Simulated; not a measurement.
# Structure of Sr₂MoO₄

Sr₂MoO₄, tetragonal, space group I4/mmm (No. 139), with a = 3.879 Å and c = 12.790 Å. Cell and atoms were relaxed with PBEsol.

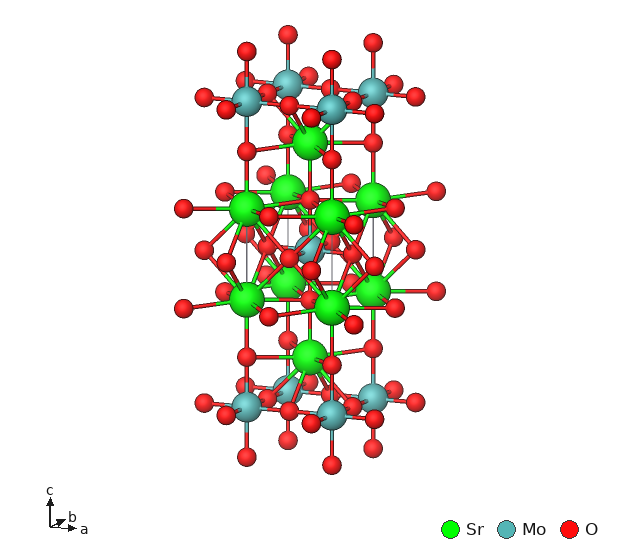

Atoms beyond the cell are drawn where they complete the neighbours of those inside.

## Questions

1. How many O atoms surround each Sr, and how far away?
2. By how many O atoms is Mo surrounded, and in which shape?

## Answers

1. Nine O, one at 2.40 Å and eight at 2.72–2.75 Å.
2. Six O, at the corners of a distorted octahedron, four at 1.94 Å and two at 2.09 Å.

Measured cost: 73 s on 8 threads of Arm Neoverse N1, shared host (cell relaxation, PBEsol, Sr2MoO4, 7 atoms, k-mesh 12×12×12, cutoff 420 eV).
